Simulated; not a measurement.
## Single-point calculation of KRu₂P₂

System: KRu₂P₂ (I4/mmm, 5 atoms in the cell).
Method: DFT r2SCAN, scalar-relativistic, plane waves, PAW, no spin polarisation.

The structure derives from a Materials Project entry.

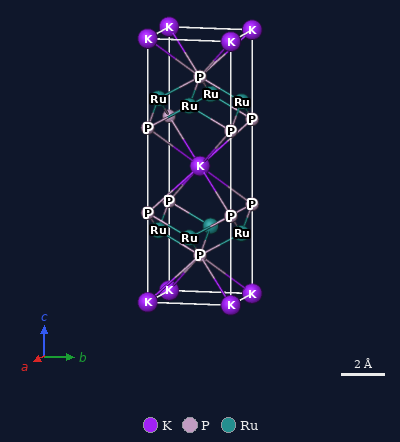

**Figure 1.** The input geometry (ball-and-stick view of the cell 2 times as large as that of the calculation, set on its symmetry axes, seen slightly off an axis). An atom can appear more than once, as a periodic image.

Summary:

| quantity | value |
| --- | --- |
| outcome | converged |
| space group (tolerance 0.01 Å) | I4/mmm (139) |
| electrons treated | 51 |
| free energy | −14845.9062 eV |
| Fermi energy | 10.269 eV |
| gap on the k-point mesh | none (metallic) |
| pressure | −0.10 GPa |
| largest force (length of the vector) | 0.064 eV/Å |
| hardware | 2 threads of Intel Xeon (Granite Rapids), 32 GiB of memory available, shared host |
| wall time | 3.3 s (CPU time 6.4 s) |
| peak memory | 0.68 GiB |

Input file:
```yaml
crystal:
  lattice:
    - [-2.01154192, 2.01154192, 6.24677728]
    - [2.01154192, -2.01154192, 6.24677728]
    - [2.01154192, 2.01154192, -6.24677728]
  atoms:
    - { symbol: K, position: [0.0, 0.0, 0.0] }
    - { symbol: P, position: [0.33872204, 0.33872204, 0.0] }
    - { symbol: P, position: [0.66127796, 0.66127796, 0.0] }
    - { symbol: Ru, position: [0.75, 0.25, 0.5] }
    - { symbol: Ru, position: [0.25, 0.75, 0.5] }
basis:
  ecutwfc: 500
kpoints:
  mp_grid: { grid: [6, 6, 6] }
hamiltonian:
  xc: r2scan
scf:
  occupations: { method: gaussian, width: 0.1 }
output:
  forces: true
  stress: true
  eigenvalues: true
```

Launched with:
```bash
dft run input.yaml --threads 2 --pin off --max-ram 5120MiB --backend cpu --events-out ev --progress --plain --runs-dir out
```

What the program printed:
```
basis.fft_grid_basis auto: the FFT boxes are laid along the combinations [[1, 0, 1], [0, 1, 1], [0, 0, 1]] of the cell's own vectors, 4.023, 4.023 and 6.864 Å long. The dense box has 30×30×54 points. Along the cell's own vectors, as sized, it would have 54×54×54, 3.24 times as many. Of the 16 symmetry operations that the crystal satisfies within crystal.symmetry.tolerance (time reversal apart; of a slab, those that keep its plane) the dense box along the cell's own vectors carries 16, and the one as laid loses 12 of those. basis.fft_grid_basis: typed keeps the cell's own vectors: state it where this run's energies or levels are differenced outside the engine with another run's, or held beside a run that keeps those vectors.
Engine: dft, x86_64-unknown-linux-gnu
Pseudopotentials: kind: paw
Pseudopotential: K, paw, valence charge 9, recommended cutoff 500 eV (meta_gga), K.paw
Pseudopotential: P, paw, valence charge 5, recommended cutoff 500 eV (meta_gga), P.paw
Pseudopotential: Ru, paw, valence charge 16, recommended cutoff 500 eV (meta_gga), Ru.paw
Functional definition: r2SCAN
  parameter k0 = 0.174
  parameter k1 = 0.065
  parameter a1 = 4.9479
  exchange = r2scan_x(k0 = k0, k1 = k1, a1 = a1)
  correlation = r2scan_c
Crystal: 5 atoms, lattice volume = 101.105 Å³
Basis set: ecut = 500 eV, 2599 PW (Γ), FFT grids on a1+a3, a2+a3, a3, exchange–correlation on 120×120×216 points (64 copies of the dense FFT grid, shifted against one another)
Bands: 31, of which v1, the nominal top of the filled ones, is band 26 counted from 1 (25 counted from 0)
Symmetry: 16 space group operations
Space group: I4/mmm (ITA 139), of the structure as read, at distance tolerance 4.7e-5 Å
k-points: 30 of 216
Non-local potential: K, projectors of the file, l = 0: 3, l = 1: 2, l = 2: 2
Non-local potential: P, projectors of the file, l = 0: 2, l = 1: 2, l = 2: 2
Non-local potential: Ru, projectors of the file, l = 0: 3, l = 1: 2, l = 2: 2, l = 3: 1
PAW form: soft (Blöchl's): semilocal exchange-correlation on the pseudo side does not see the compensation charge
PAW frozen core: K, regenerated for the run's functional (the file was generated under x = pbe(κ = 0.804, μ = 0.2195149727645171), c = pbe(β = 0.06672455060314922))
PAW frozen core: P, regenerated for the run's functional (the file was generated under x = pbe(κ = 0.804, μ = 0.2195149727645171), c = pbe(β = 0.06672455060314922))
PAW frozen core: Ru, regenerated for the run's functional (the file was generated under x = pbe(κ = 0.804, μ = 0.2195149727645171), c = pbe(β = 0.06672455060314922))
PAW one-centre angular grid: K, 302 points (default); XC on 160 Gauss nodes
PAW one-centre angular grid: P, 302 points (default); XC on 160 Gauss nodes
PAW one-centre angular grid: Ru, 590 points (default); XC on 160 Gauss nodes
Initial density: superposition of atomic densities (neutral atoms: chi_scale 0, normalization atom), corrected by the library's trained network
Initial wavefunctions: pseudopotential atomic-orbital guess
Functional: x = r2scan, c = r2scan; τ floored in thin density (d = 2e-4 eV/Å³)
SCF iter   1: F=—  HF=-14845.877699 eV  |F-HF|=—  |Δ(HF+E_count)|=         —  Δρ=7.67e-3  dr2=2.86e-2  dr2_τ=4.92e-2  ethr=1.77e-3  ⟨swp⟩=6.9  Hψ=4111  notcnv=0
preconditioner: auto → LDOS  [metal: Δε(μ)=0.057 eV  Ē_g=9.000 eV  σ=0.100 eV  W_gap=0.31  n_scr=32 (ndim 8)  ℏωp=21.2 eV  f_vac=0.034  D(μ)=3.04/eV (n_scr^D=24)  β→1.0]
SCF iter   2: F=—  HF=-14845.907266 eV  |F-HF|=—  |Δ(HF+E_count)|=   2.96e-2  Δρ=2.04e-3  dr2=3.29e-3  dr2_τ=3.89e-4  ethr=5.60e-5  ⟨swp⟩=2.1  Hψ=2063  notcnv=0  defer=31
SCF iter   3: F=—  HF=-14845.906250 eV  |F-HF|=—  |Δ(HF+E_count)|=   1.02e-3  Δρ=6.32e-4  dr2=3.19e-4  dr2_τ=8.66e-5  ethr=6.45e-6  ⟨swp⟩=2.0  Hψ=1611  notcnv=0  defer=31
SCF iter   4: F=—  HF=-14845.906246 eV  |F-HF|=—  |Δ(HF+E_count)|=   4.64e-6  Δρ=1.94e-4  dr2=4.57e-5  dr2_τ=6.08e-6  ethr=6.26e-7  ⟨swp⟩=2.5  Hψ=1771  notcnv=0  defer=31
SCF iter   5: F=—  HF=-14845.906238 eV  |F-HF|=—  |Δ(HF+E_count)|=   7.35e-6  Δρ=3.55e-5  dr2=1.30e-6  dr2_τ=9.26e-8  ethr=8.97e-8  ⟨swp⟩=2.0  Hψ=1315  notcnv=0  defer=31
SCF iter   6: F=—  HF=-14845.906240 eV  |F-HF|=—  |Δ(HF+E_count)|=   1.36e-6  Δρ=1.03e-5  dr2=1.14e-7  dr2_τ=4.75e-9  ethr=2.55e-9  ⟨swp⟩=2.4  Hψ=1793  notcnv=0  defer=31
SCF iter   7: F=-14845.906240 eV  HF=-14845.906240 eV  |F-HF|=1.24e-9  |Δ(HF+E_count)|=   7.24e-8  Δρ=1.83e-6  dr2=3.81e-9  dr2_τ=2.50e-10  ethr=1.96e-10  ⟨swp⟩=11.0  Hψ=4352  notcnv=0
SCF 1 converged in 7 iterations: F = -14845.906240 eV  dr2 = 3.81e-9
  greatest PAW one-centre occupation: 0.998 electrons in one spin orbital (limit 2), on the Ru atom at site 4 (counted from 0), in its partial waves of l = 1
```

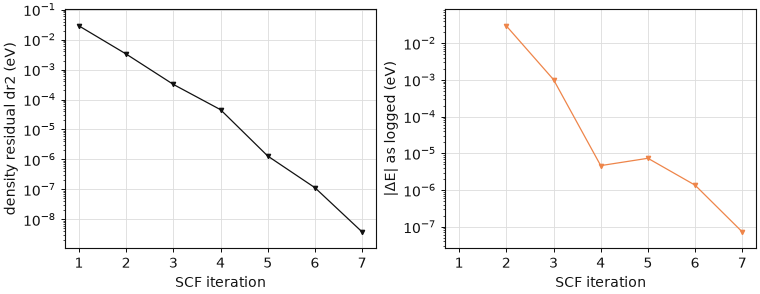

**Figure 2.** Convergence of the self-consistent field: density residual dr2 and size of the energy change against the SCF iteration. The residual falls at every step.

```
SCF converged after 7 iterations
Free energy (F): -14845.906240 eV
Harris-Foulkes:  -14845.906240 eV  (|F-HF|=1.24e-9)
Internal energy: -14845.892711 eV  (E = F + TS)
E sigma→0 (E₀):  -14845.899476 eV
Entropy (-TS):   -0.013528 eV (-2.706 meV/atom)
Fermi energy:    10.268958 eV
--- Per-component energies (eV) ---
  E_band       = -565.160453
  E_kinetic    = 1433.926621
  E_local      = -6192.134321  (includes V_loc(G=0)·N_el)
  E_nonlocal   = 767.068403
  E_hartree    = 2363.064318
  E_xc         = -621.799125
  E_vxc        = -854.615666  (∫ρ·V_xc dr)
  E_paw        = -8899.352994  (= ΣΔE_a)
  E_vpaw       = -500.753975  (= ΣTr[D̂ρ^β])
  E_aug_tail   = 0.000167  (compensation charges beyond the density's cutoff)
  E_vtau       = 55.219837  (kinetic-family band-sum trace: ∫τ·v_τ [+ j·A + Jᵃ·Aᵃ] dr)
  E_ewald      = -3695.665998
  E_core_change = -0.999781  (= ΣΔE_core)
  E_smearing   = -0.013528  (= −TS)
  E_closure    = 0.000000  (closes the sum)
  Σ components = -14845.906240   (vs F -14845.906240, Δ=0.00e0)
--- Forces (eV/Å), atoms counted from 1 ---
  atom   1  K     -0.00000000    -0.00000000     0.00000000
  atom   2  P      0.00000000     0.00000000     0.06427323
  atom   3  P     -0.00000000     0.00000000    -0.06427323
  atom   4  Ru    -0.00000000     0.00000000    -0.00000000
  atom   5  Ru     0.00000000     0.00000000     0.00000000
  max |Σ_I F_I| component: 2.60e-17 eV/Å
--- Stress (GPa, compression-positive) ---
       -0.191446       0.000000       0.000000
        0.000000      -0.191446       0.000000
        0.000000      -0.000000       0.095323
  P = ⅓ Tr σ = -0.0959 GPa (-0.959 kbar)
--- Band table (eV; the first three rows and the last of 30) ---
  k-point 0: bands = ["-64.2246", "-64.1575", "-33.7562", "-33.7562", "-33.4256", "-33.4256", "-33.3453", "-33.2599", "-21.4333", "-4.1979", "-4.1290", "-4.1290", "-2.1932", "-0.9719", "4.8079", "5.2446", "5.2446", "5.3482", "5.8095", "7.0581", "7.0581", "9.4043", "9.9494", "10.3915", "10.9534", "10.9534", "11.9347", "13.7984", "14.4252", "14.5769", "14.5769"]
  k-point 1: bands = ["-64.2162", "-64.1658", "-33.7701", "-33.6658", "-33.5238", "-33.4165", "-33.3341", "-33.2700", "-21.4281", "-4.1906", "-4.1751", "-4.1663", "-1.7794", "-0.8446", "4.6237", "5.4643", "5.5027", "5.5777", "6.3687", "6.3743", "7.1529", "9.1096", "9.3195", "9.8039", "10.0474", "10.2390", "12.3110", "13.0381", "13.4214", "14.2300", "14.9842"]
  k-point 2: bands = ["-64.1993", "-64.1825", "-33.7978", "-33.7167", "-33.4820", "-33.3980", "-33.3117", "-33.2903", "-21.4177", "-4.2631", "-4.2403", "-4.1378", "-0.9736", "-0.6009", "4.1688", "4.8296", "5.9352", "6.1457", "6.6350", "7.2696", "7.5803", "8.2738", "8.8461", "8.8518", "9.3220", "9.4988", "11.5377", "12.1298", "12.3161", "12.5264", "15.8015"]
  k-point 29: bands = ["-64.2246", "-64.1575", "-33.7562", "-33.7562", "-33.4256", "-33.4256", "-33.3453", "-33.2599", "-21.4331", "-4.2578", "-4.1280", "-4.1280", "-1.9854", "-1.1069", "4.6688", "5.2272", "5.2272", "5.3851", "5.8106", "7.0495", "7.0495", "9.3024", "9.9529", "11.0205", "11.0205", "11.4483", "11.9347", "12.1075", "14.7791", "14.7791", "15.0974"]
```
